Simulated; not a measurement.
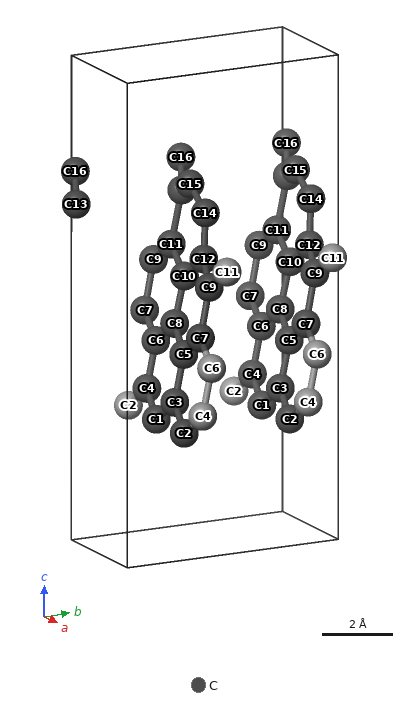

*The starting structure (ball-and-stick view of the 1 × 2 repeat of the cell, with the vacuum cut short, seen slightly off an axis; neighbours outside the cell are drawn fainter; atoms are numbered from 1 in the order of the input). An atom can appear more than once, as a periodic image.*

Near neighbours in the periodic cell (some may lie outside the picture): C has 2 C at 1.14 to 1.42 Å; C has 3 C at 1.14 to 1.63 Å; C has 1 C at 1.32 Å.

Run report: C, geometry relaxation (part 1 of 3)

The run: geometry relaxation of C (slab, 16 atoms in the cell). Method and program: DFT PBEsol, scalar-relativistic, plane waves, PAW, no spin polarisation.

The structure derives from an entry of the Crystallography Open Database. The input holds or restrains some coordinates. Forces given for the steps count only the free coordinates. It belongs to a series of runs on one base structure; here: upper atoms moved at random (sigma 0.25 Å), then relaxed. Figures and captions count atoms from 1; the log counts them from 0 in places.

## The input
```yaml
crystal:
  lattice:
    - [4.9178205033, 0.0, 0.0]
    - [-1.2294551258, 3.667449709, 0.0]
    - [0.0, 0.0, 21.9639274759]
  atoms:
    - { symbol: C, position: [0.3983933933, 0.5935735732, 0.341468984] }
    - { symbol: C, position: [0.8983933933, 0.5935735732, 0.341468984] }
    - { symbol: C, position: [0.657797642, 0.631190568, 0.3731705533] }
    - { symbol: C, position: [0.157797642, 0.631190568, 0.3731705533] }
    - { symbol: C, position: [0.676488911, 0.7059556438, 0.4365891382] }
    - { symbol: C, position: [0.176488911, 0.7059556438, 0.4365891382] }
    - { symbol: C, position: [0.9272023599, 0.7319811446, 0.4675599819] }
    - { symbol: C, position: [0.4319820665, 0.7491562565, 0.4681234016] }
    - { symbol: C, position: [0.9321941056, 0.8132770591, 0.5340568476] }
    - { symbol: C, position: [0.4568803983, 0.8290524671, 0.5311365292] }
    - { symbol: C, position: [0.1909309603, 0.8447969583, 0.5636260262] }
    - { symbol: C, position: [0.7126577722, 0.8772690036, 0.5625903606] }
    - { symbol: C, position: [0.2378835077, 0.9192978011, 0.6365416768] }
    - { symbol: C, position: [0.6950071866, 0.9011836324, 0.6232019965] }
    - { symbol: C, position: [0.4485101465, 0.8856564662, 0.6532481646] }
    - { symbol: C, position: [1.0535503399, 1.0087804251, 0.6720135126] }
basis:
  ecutwfc: 420
kpoints:
  mp_grid: { grid: [8, 10, 1] }
hamiltonian:
  xc: pbesol
scf:
  occupations: { method: gaussian, width: 0.05 }
output:
  forces: true
  eigenvalues: true
relax:
  adjacent_minimum: "off"
  f_tol: 0.02
  max_steps: 90
  constraints: [{ sites: [0, 1, 2, 3, 4, 5] }]
efield:
  axis: 3
  dipole_correction: true
  ramp_width: 0.04
```

Hardware: 2 threads of Intel Xeon (Granite Rapids), 32 GiB of memory available, shared host.

Command:
```bash
dft run input.yaml --threads 2 --pin off --max-ram 5120MiB --backend cpu --events-out ev --progress --plain --runs-dir out
```

## The program's output
```
Engine: dft, x86_64-unknown-linux-gnu
Pseudopotentials: kind: paw
Pseudopotential: C, paw, valence charge 4, recommended cutoff 420 eV (normal), C.paw
Functional definition: PBEsol
  exchange = pbesol_x
  correlation = pbesol_c
Crystal: 16 atoms, lattice volume = 396.138 Å³
Basis set: ecut = 420 eV, 7767 PW (Γ), exchange–correlation on 72×54×300 points (8 copies of the dense FFT grid, shifted against one another)
Bands: 48, of which v1, the nominal top of the filled ones, is band 32 counted from 1 (31 counted from 0)
Symmetry: 1 space group operations
Space group: P1 (ITA 1), of the structure as read, at distance tolerance 7.3e-5 Å
k-points: 42 of 80 (time reversal used)
Non-local potential: C, projectors of the file, l = 0: 2, l = 1: 2, l = 2: 1
PAW form: soft (Blöchl's): semilocal exchange-correlation on the pseudo side does not see the compensation charge
PAW frozen core: C, regenerated for the run's functional, and the local potential with it (the file was generated under x = pbe(κ = 0.804, μ = 0.2195149727645171), c = pbe(β = 0.06672455060314922))
PAW one-centre angular grid: C, 110 points (default); XC on 64 Gauss nodes
Initial density: superposition of atomic densities (neutral atoms: chi_scale 0, normalization atom), corrected by the library's trained network
Initial wavefunctions: pseudopotential atomic-orbital guess
Functional: x = pbesol(κ = 0.804, μ = 0.12345679012345678), c = pbesol(β = 0.046)
SCF iter   1: F=—  HF=-3928.631293 eV  |F-HF|=—  |Δ(HF+E_count)|=         —  Δρ=2.49e-2  dr2=1.49e1  ethr=1.77e-3  p=0.034 e·Å  D=1.55e-2 V/Å  ΔV_dip=-0.34 eV  dr2_dipole=7.75e0  V_vac-E_F(+/−)=7.06/7.40 eV  ⟨swp⟩=11.6  Hψ=13477  notcnv=0  defer=253
efield: sawtooth ramp at fractional position 0.9867 (placed from the atoms, in the widest stretch of the axis that holds none; the zero of the levels goes with the place), width 0.0400; the density the first Hamiltonian is built on has a dipole p = 0.034 e·Å; the dipole correction subtracts the counter field D = 1.55e-2 V/Å, which shifts the + side's vacuum level by -0.34 eV against the − side's; the planar-averaged density in the ramp window peaks in size at 1.5e-4 e/Å³
preconditioner: auto → LDOS  [metal: Δε(μ)=0.004 eV  Ē_g=13.330 eV  σ=0.050 eV  W_gap=0.04  n_scr=64 (ndim 8)  ℏωp=14.9 eV  f_vac=0.543  D(μ)=13.15/eV (n_scr^D=94)  β→1.0]
SCF iter   2: F=—  HF=-3928.399940 eV  |F-HF|=—  |Δ(HF+E_count)|=   2.31e-1  Δρ=1.35e-2  dr2=3.68e0  ethr=1.77e-3  p=0.021 e·Å  D=9.67e-3 V/Å  ΔV_dip=-0.21 eV  dr2_dipole=1.77e0  V_vac-E_F(+/−)=6.84/7.05 eV  ⟨swp⟩=3.0  Hψ=3792  notcnv=0  defer=398
SCF iter   3: F=—  HF=-3928.323612 eV  |F-HF|=—  |Δ(HF+E_count)|=   7.63e-2  Δρ=8.34e-3  dr2=4.92e-1  ethr=1.77e-3  p=0.035 e·Å  D=1.58e-2 V/Å  ΔV_dip=-0.35 eV  dr2_dipole=1.39e-1  V_vac-E_F(+/−)=6.46/6.81 eV  ⟨swp⟩=2.6  Hψ=3040  notcnv=0  defer=398
SCF iter   4: F=—  HF=-3928.280172 eV  |F-HF|=—  |Δ(HF+E_count)|=   4.34e-2  Δρ=3.42e-3  dr2=7.31e-2  ethr=7.69e-4  p=0.031 e·Å  D=1.42e-2 V/Å  ΔV_dip=-0.31 eV  dr2_dipole=2.95e-3  V_vac-E_F(+/−)=6.44/6.75 eV  ⟨swp⟩=2.8  Hψ=3456  notcnv=0  defer=401
SCF iter   5: F=—  HF=-3928.276996 eV  |F-HF|=—  |Δ(HF+E_count)|=   3.18e-3  Δρ=2.19e-3  dr2=3.72e-2  ethr=1.14e-4  p=0.030 e·Å  D=1.37e-2 V/Å  ΔV_dip=-0.30 eV  dr2_dipole=1.37e-3  V_vac-E_F(+/−)=6.42/6.72 eV  ⟨swp⟩=2.3  Hψ=2468  notcnv=0  defer=401
SCF iter   6: F=—  HF=-3928.273991 eV  |F-HF|=—  |Δ(HF+E_count)|=   3.01e-3  Δρ=1.33e-3  dr2=1.40e-2  ethr=5.81e-5  p=0.027 e·Å  D=1.25e-2 V/Å  ΔV_dip=-0.27 eV  dr2_dipole=1.03e-3  V_vac-E_F(+/−)=6.41/6.69 eV  ⟨swp⟩=1.6  Hψ=2185  notcnv=0  defer=401
SCF iter   7: F=—  HF=-3928.272598 eV  |F-HF|=—  |Δ(HF+E_count)|=   1.39e-3  Δρ=5.55e-4  dr2=2.48e-3  ethr=2.19e-5  p=0.026 e·Å  D=1.17e-2 V/Å  ΔV_dip=-0.26 eV  dr2_dipole=2.61e-4  V_vac-E_F(+/−)=6.41/6.67 eV  ⟨swp⟩=2.9  Hψ=2603  notcnv=0  defer=401
SCF iter   8: F=—  HF=-3928.272209 eV  |F-HF|=—  |Δ(HF+E_count)|=   3.88e-4  Δρ=2.40e-4  dr2=6.40e-4  ethr=3.87e-6  p=0.026 e·Å  D=1.21e-2 V/Å  ΔV_dip=-0.27 eV  dr2_dipole=2.16e-5  V_vac-E_F(+/−)=6.41/6.68 eV  ⟨swp⟩=2.8  Hψ=3309  notcnv=0  defer=401
SCF iter   9: F=—  HF=-3928.272197 eV  |F-HF|=—  |Δ(HF+E_count)|=   1.27e-5  Δρ=1.09e-4  dr2=1.35e-4  ethr=9.99e-7  p=0.028 e·Å  D=1.28e-2 V/Å  ΔV_dip=-0.28 eV  dr2_dipole=5.71e-5  V_vac-E_F(+/−)=6.42/6.70 eV  ⟨swp⟩=2.1  Hψ=2413  notcnv=0  defer=401
SCF iter  10: F=—  HF=-3928.272189 eV  |F-HF|=—  |Δ(HF+E_count)|=   8.19e-6  Δρ=4.37e-5  dr2=1.49e-5  ethr=2.12e-7  p=0.029 e·Å  D=1.33e-2 V/Å  ΔV_dip=-0.29 eV  dr2_dipole=6.89e-11  V_vac-E_F(+/−)=6.42/6.72 eV  ⟨swp⟩=2.1  Hψ=2596  notcnv=0  defer=401
iter 11 did not close the SCF: its close was put off until two iterations running show no level that it waits for move by more than its bar (scf_convergence_deferred on its scf_iter line)
SCF iter  11: F=-3928.272187 eV  HF=-3928.272187 eV  |F-HF|=8.59e-7  |Δ(HF+E_count)|=   1.07e-6  Δρ=2.20e-5  dr2=3.66e-6  ethr=1.56e-8  p=0.030 e·Å  D=1.36e-2 V/Å  ΔV_dip=-0.30 eV  dr2_dipole=1.84e-8  V_vac-E_F(+/−)=6.42/6.72 eV  ⟨swp⟩=22.9  Hψ=13706  notcnv=0
iter 12 did not close the SCF: its close was put off until two iterations running show no level that it waits for move by more than its bar (scf_convergence_deferred on its scf_iter line)
SCF iter  12: F=-3928.272188 eV  HF=-3928.272188 eV  |F-HF|=4.76e-7  |Δ(HF+E_count)|=   3.51e-7  Δρ=8.78e-6  dr2=5.00e-7  ethr=5.71e-9  p=0.030 e·Å  D=1.38e-2 V/Å  ΔV_dip=-0.30 eV  dr2_dipole=2.79e-9  V_vac-E_F(+/−)=6.42/6.73 eV  ⟨swp⟩=7.5  Hψ=7982  notcnv=0
SCF iter  13: F=-3928.272189 eV  HF=-3928.272188 eV  |F-HF|=2.05e-7  |Δ(HF+E_count)|=   5.44e-7  Δρ=3.33e-6  dr2=5.32e-8  ethr=7.81e-10  p=0.030 e·Å  D=1.39e-2 V/Å  ΔV_dip=-0.30 eV  dr2_dipole=5.29e-9  V_vac-E_F(+/−)=6.42/6.73 eV  ⟨swp⟩=7.3  Hψ=6845  notcnv=0
SCF 1 converged in 13 iterations: F = -3928.272189 eV  dr2 = 5.32e-8
  greatest PAW one-centre occupation: 0.740 electrons in one spin orbital (limit 2), on the C atom at site 12 (counted from 0), in its partial waves of l = 1
relax step   1: F+E_penalty+E_count = -3928.27218859 eV  Δ(F+E_penalty+E_count) = +0.000e0 eV  max|allowed force component| = 2.047e1 eV/Å  Δτ_max = 0.0000 Å  (13 SCF iters, dr2 threshold 1.00e-5 eV, accepted)
Initial density: handed on by an earlier stage of this run
Initial wavefunctions: those handed on with the density
SCF iter   1: F=—  HF=-3932.420213 eV  |F-HF|=—  |Δ(HF+E_count)|=         —  Δρ=2.28e-2  dr2=2.59e0  ethr=3.10e-3  p=0.030 e·Å  D=1.39e-2 V/Å  ΔV_dip=-0.30 eV  dr2_dipole=2.37e-1  V_vac-E_F(+/−)=6.41/6.71 eV  ⟨swp⟩=4.3  Hψ=6378  notcnv=0  defer=265
efield: sawtooth ramp at fractional position 0.9867 (handed on by an earlier solve), width 0.0400; the density the first Hamiltonian is built on has a dipole p = 0.030 e·Å; the dipole correction subtracts the counter field D = 1.39e-2 V/Å, which shifts the + side's vacuum level by -0.30 eV against the − side's; the planar-averaged density in the ramp window peaks in size at 3.1e-7 e/Å³
preconditioner: auto → LDOS  [metal: Δε(μ)=0.007 eV  Ē_g=13.391 eV  σ=0.050 eV  W_gap=0.08  n_scr=64 (ndim 8)  ℏωp=14.9 eV  f_vac=0.548  D(μ)=9.15/eV (n_scr^D=64)  β→1.0]
SCF iter   2: F=—  HF=-3932.076107 eV  |F-HF|=—  |Δ(HF+E_count)|=   3.44e-1  Δρ=1.44e-2  dr2=1.28e0  ethr=3.10e-3  p=0.023 e·Å  D=1.04e-2 V/Å  ΔV_dip=-0.23 eV  dr2_dipole=4.05e-2  V_vac-E_F(+/−)=6.52/6.75 eV  ⟨swp⟩=3.0  Hψ=3868  notcnv=0  defer=381
SCF iter   3: F=—  HF=-3931.944134 eV  |F-HF|=—  |Δ(HF+E_count)|=   1.32e-1  Δρ=3.12e-3  dr2=4.82e-2  ethr=2.00e-3  p=0.030 e·Å  D=1.38e-2 V/Å  ΔV_dip=-0.30 eV  dr2_dipole=7.72e-3  V_vac-E_F(+/−)=6.43/6.73 eV  ⟨swp⟩=2.0  Hψ=2721  notcnv=0  defer=381
SCF iter   4: F=—  HF=-3931.940148 eV  |F-HF|=—  |Δ(HF+E_count)|=   3.99e-3  Δρ=7.93e-4  dr2=2.96e-3  ethr=7.53e-5  p=0.030 e·Å  D=1.35e-2 V/Å  ΔV_dip=-0.30 eV  dr2_dipole=3.30e-4  V_vac-E_F(+/−)=6.44/6.74 eV  ⟨swp⟩=2.0  Hψ=3107  notcnv=0  defer=381
SCF iter   5: F=—  HF=-3931.940215 eV  |F-HF|=—  |Δ(HF+E_count)|=   6.67e-5  Δρ=3.35e-4  dr2=1.16e-3  ethr=4.63e-6  p=0.029 e·Å  D=1.33e-2 V/Å  ΔV_dip=-0.29 eV  dr2_dipole=5.00e-4  V_vac-E_F(+/−)=6.44/6.74 eV  ⟨swp⟩=2.9  Hψ=2791  notcnv=0  defer=381
SCF iter   6: F=—  HF=-3931.940289 eV  |F-HF|=—  |Δ(HF+E_count)|=   7.36e-5  Δρ=2.01e-4  dr2=2.27e-4  ethr=1.80e-6  p=0.029 e·Å  D=1.31e-2 V/Å  ΔV_dip=-0.29 eV  dr2_dipole=4.05e-5  V_vac-E_F(+/−)=6.45/6.73 eV  ⟨swp⟩=1.0  Hψ=1635  notcnv=0  defer=381
SCF iter   7: F=-3931.940282 eV  HF=-3931.940287 eV  |F-HF|=4.96e-6  |Δ(HF+E_count)|=   1.91e-6  Δρ=6.44e-5  dr2=2.02e-5  ethr=1.56e-7  p=0.029 e·Å  D=1.30e-2 V/Å  ΔV_dip=-0.29 eV  dr2_dipole=2.21e-7  V_vac-E_F(+/−)=6.45/6.73 eV  ⟨swp⟩=18.1  Hψ=13850  notcnv=0
SCF 2 converged in 7 iterations: F = -3931.940282 eV  dr2 = 2.02e-5
  greatest PAW one-centre occupation: 0.714 electrons in one spin orbital (limit 2), on the C atom at site 14 (counted from 0), in its partial waves of l = 0
relax step   2: F+E_penalty+E_count = -3931.94028168 eV  Δ(F+E_penalty+E_count) = -3.668e0 eV  max|allowed force component| = 4.007e0 eV/Å  Δτ_max = 0.1906 Å  (7 SCF iters, dr2 threshold 1.00e-4 eV, accepted)
[... from here on the SCF iterations and repeated set-up lines of each step are left out, up to the last step ...]
SCF 3 converged in 8 iterations: F = -3933.102744 eV  dr2 = 4.16e-5
relax step   3: F+E_penalty+E_count = -3933.10274437 eV  Δ(F+E_penalty+E_count) = -1.162e0 eV  max|allowed force component| = 1.908e0 eV/Å  Δτ_max = 0.1949 Å  (8 SCF iters, dr2 threshold 1.00e-4 eV, accepted)
SCF 4 converged in 9 iterations: F = -3933.257823 eV  dr2 = 1.02e-5
relax step   4: F+E_penalty+E_count = -3933.25782311 eV  Δ(F+E_penalty+E_count) = -1.551e-1 eV  max|allowed force component| = 7.076e-1 eV/Å  Δτ_max = 0.2000 Å  (9 SCF iters, dr2 threshold 1.00e-4 eV, accepted)
SCF 5 converged in 8 iterations: F = -3933.271967 eV  dr2 = 1.51e-5
relax step   5: F+E_penalty+E_count = -3933.27196677 eV  Δ(F+E_penalty+E_count) = -1.414e-2 eV  max|allowed force component| = 4.205e-1 eV/Å  Δτ_max = 0.0993 Å  (8 SCF iters, dr2 threshold 6.89e-5 eV, accepted)
SCF 6 converged in 7 iterations: F = -3933.272133 eV  dr2 = 1.59e-5
relax step   6: F+E_penalty+E_count = -3933.27213276 eV  Δ(F+E_penalty+E_count) = -1.660e-4 eV  max|allowed force component| = 1.388e-1 eV/Å  Δτ_max = 0.0843 Å  (7 SCF iters, dr2 threshold 2.43e-5 eV, accepted)
SCF 7 converged in 11 iterations: F = -3933.282991 eV  dr2 = 4.12e-8
relax step   7: F+E_penalty+E_count = -3933.28299055 eV  Δ(F+E_penalty+E_count) = -1.086e-2 eV  max|allowed force component| = 1.474e-1 eV/Å  Δτ_max = 0.0555 Å  (11 SCF iters, dr2 threshold 2.10e-6 eV, accepted)
SCF 8 converged in 9 iterations: F = -3933.243420 eV  dr2 = 1.96e-6
relax step   8: F+E_penalty+E_count = -3933.24342046 eV  Δ(F+E_penalty+E_count) = +3.957e-2 eV  max|allowed force component| = 8.933e-1 eV/Å  Δτ_max = 0.1264 Å  (9 SCF iters, dr2 threshold 2.37e-6 eV, rejected (line search))
SCF 9 converged in 13 iterations: F = -3933.285966 eV  dr2 = 3.28e-8
relax step   9: F+E_penalty+E_count = -3933.28596567 eV  Δ(F+E_penalty+E_count) = -2.975e-3 eV  max|allowed force component| = 1.472e-1 eV/Å  Δτ_max = 0.0339 Å  (13 SCF iters, accepted)
SCF 10 converged in 7 iterations: F = -3933.276190 eV  dr2 = 1.83e-5
relax step  10: F+E_penalty+E_count = -3933.27618981 eV  Δ(F+E_penalty+E_count) = +9.776e-3 eV  max|allowed force component| = 5.441e-1 eV/Å  Δτ_max = 0.0602 Å  (7 SCF iters, dr2 threshold 2.16e-5 eV, rejected (line search))
SCF 11 converged in 11 iterations: F = -3933.289465 eV  dr2 = 2.34e-8
relax step  11: F+E_penalty+E_count = -3933.28946513 eV  Δ(F+E_penalty+E_count) = -3.499e-3 eV  max|allowed force component| = 7.728e-2 eV/Å  Δτ_max = 0.0256 Å  (11 SCF iters, accepted)
SCF 12 converged in 8 iterations: F = -3933.275765 eV  dr2 = 1.11e-6
relax step  12: F+E_penalty+E_count = -3933.27576549 eV  Δ(F+E_penalty+E_count) = +1.370e-2 eV  max|allowed force component| = 3.985e-1 eV/Å  Δτ_max = 0.0500 Å  (8 SCF iters, dr2 threshold 1.65e-6 eV, rejected (line search))
SCF 13 converged in 12 iterations: F = -3933.290345 eV  dr2 = 5.41e-9
relax step  13: F+E_penalty+E_count = -3933.29034487 eV  Δ(F+E_penalty+E_count) = -8.797e-4 eV  max|allowed force component| = 2.935e-2 eV/Å  Δτ_max = 0.0207 Å  (12 SCF iters, accepted)
SCF 14 converged in 9 iterations: F = -3933.290518 eV  dr2 = 2.76e-8
relax step  14: F+E_penalty+E_count = -3933.29051804 eV  Δ(F+E_penalty+E_count) = -1.732e-4 eV  max|allowed force component| = 3.003e-2 eV/Å  Δτ_max = 0.0244 Å  (9 SCF iters, accepted)
SCF 15 converged in 7 iterations: F = -3933.290553 eV  dr2 = 2.88e-8
relax step  15: F+E_penalty+E_count = -3933.29055267 eV  Δ(F+E_penalty+E_count) = -3.463e-5 eV  max|allowed force component| = 2.928e-2 eV/Å  Δτ_max = 0.0070 Å  (7 SCF iters, accepted)
SCF 16 converged in 7 iterations: F = -3933.290126 eV  dr2 = 5.42e-7
relax step  16: F+E_penalty+E_count = -3933.29012583 eV  Δ(F+E_penalty+E_count) = +4.268e-4 eV  max|allowed force component| = 5.786e-2 eV/Å  Δτ_max = 0.0093 Å  (7 SCF iters, dr2 threshold 8.15e-7 eV, rejected (line search))
```

Time and hardware: the PBEsol relaxation behind this (16 atoms in its input) needed 5.8 min on 2 threads of Intel Xeon 6975P-C (Granite Rapids). The machine was shared, so the time is rough. The program was a development build.
